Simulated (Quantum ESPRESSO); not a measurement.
# The band structure of NaCl

NaCl in the cubic space group Fm3̄m, a = 5.620 Å. The bands below were calculated in Quantum ESPRESSO with the PBE functional (a plane-wave cutoff of 1034 eV). Dots are the computed points. Zero is the top of the valence band.

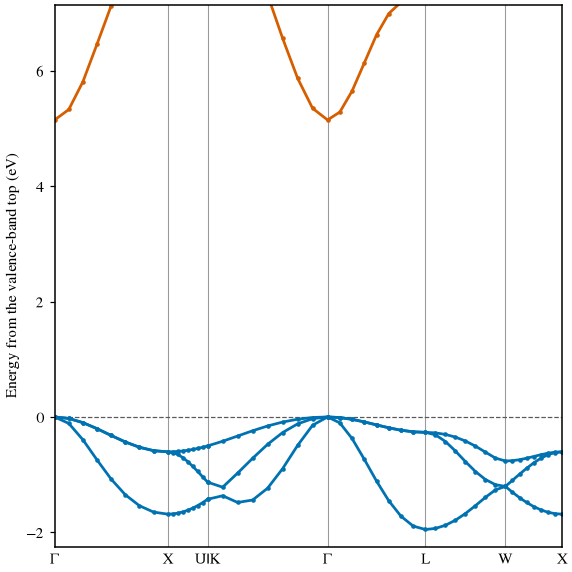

**Where on the path does the valence band peak?** At Γ.

**Where does the lowest empty state lie?** At Γ.

**Is the gap on this path direct, and how large is it?** Direct, 5.15 eV.

Gaps from PBE tend to fall short of measured ones, often by a third or more.

Measured cost of this study's runs, whether or not they are used above (Quantum ESPRESSO's pw.x, PBE, NaCl, 2 atoms, cutoff 76 Ry), all on 4 MPI ranks of Arm Neoverse V1, shared host:

| run | k-mesh | wall time |
| --- | --- | --- |
| SCF | 6×6×6 | 4.3 s |
| bands at fixed density | – | 4.6 s |

Each time is that of one step. Some steps read the files of earlier runs, which need not all be listed here.

[This study's Quantum ESPRESSO runs used version 7.5.]
